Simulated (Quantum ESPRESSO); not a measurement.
# Atoms in Ti₂O₃

Ti₂O₃, trigonal, space group R3̄c (No. 167), a = 5.035 Å and c = 13.873 Å. The picture shows the structure after relaxing cell and atoms with PBEsol in Quantum ESPRESSO.

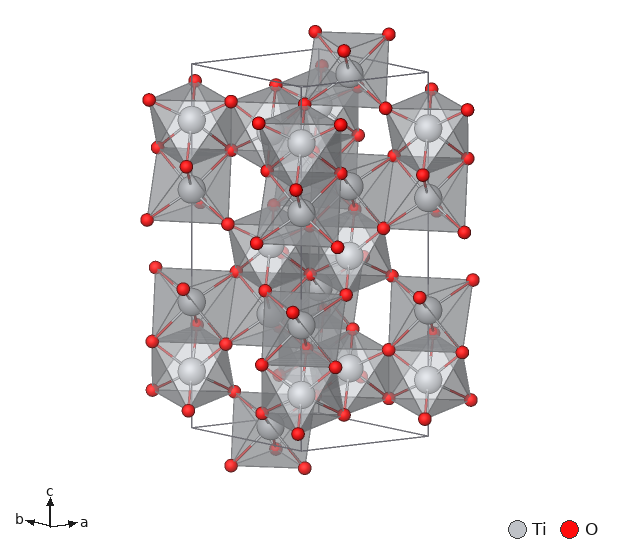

The Ti atoms sit inside the shaded polyhedra. Thin lines mark the conventional cell. Atoms beyond the cell are drawn where they complete the neighbours of those inside.

Around each Ti lie six O, at the corners of a distorted octahedron, 2.00–2.05 Å away. The TiO₆ octahedra share faces, edges and corners with one another. Each O is bound to four Ti. The bonds link all atoms into one three-dimensional net.

With 6 formula units in a cell of 304.6 Å³ the density is 4.70 g/cm³. The relaxed cell's volume is 3.6 % smaller than the measured one.

Measured cost: 6.6 min on 8 MPI ranks of Arm Neoverse V2, shared host (Quantum ESPRESSO's pw.x, cell relaxation, PBEsol, Ti2O3, 10 atoms, k-mesh 6×6×6, cutoff 1142.9 eV).

[This study's Quantum ESPRESSO runs used version 7.5.]
